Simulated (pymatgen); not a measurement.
# Diffraction lines of GaSe

GaSe (space group R3m, No. 160), a = 3.774 Å and c = 26.114 Å (computed by DFT). The X-ray powder pattern was calculated from the crystal structure from 1° to 25° for X-rays of 0.6199 Å (kinematic theory, neutral, spherical atoms, B factors of 0.8 to 1.1 Å²). Lines under 0.5 % of the strongest are left out.

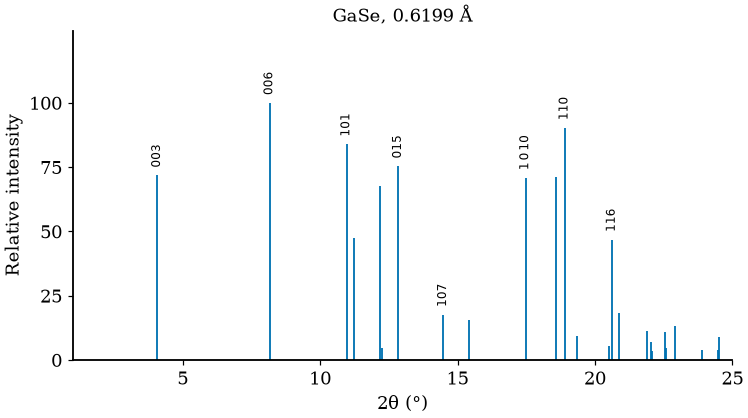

The strongest line is (006) at 2θ = 8.17°, which by Bragg's law belongs to a spacing of 4.352 Å. The next strongest, (110) at 18.91°, reaches 90 % of it. The lines (003), (006), (009) and (0 0 15) are orders of reflection by the same planes, stacked along the long c axis. The first line, (003) at 4.08°, comes from the widest-spaced planes that reflect noticeably, 8.705 Å apart.

The nine strongest lines:

```
2θ (°)  d (Å)     hkl  planes  relative intensity
  4.08  8.705     003       2                  72
  8.17  4.352     006       2                 100
 10.97  3.243     101       6                  84
 11.22  3.171     012       6                  47
 12.18  2.923     104       6                  68
 12.85  2.771     015       6                  75
 17.48  2.040  1 0 10       6                  71
 18.57  1.921  0 1 11       6                  71
 18.91  1.887     110       6                  90
```

Run time: 1.2 s on 1 thread of Arm Neoverse V2, shared host (pymatgen, X-ray powder pattern, GaSe).
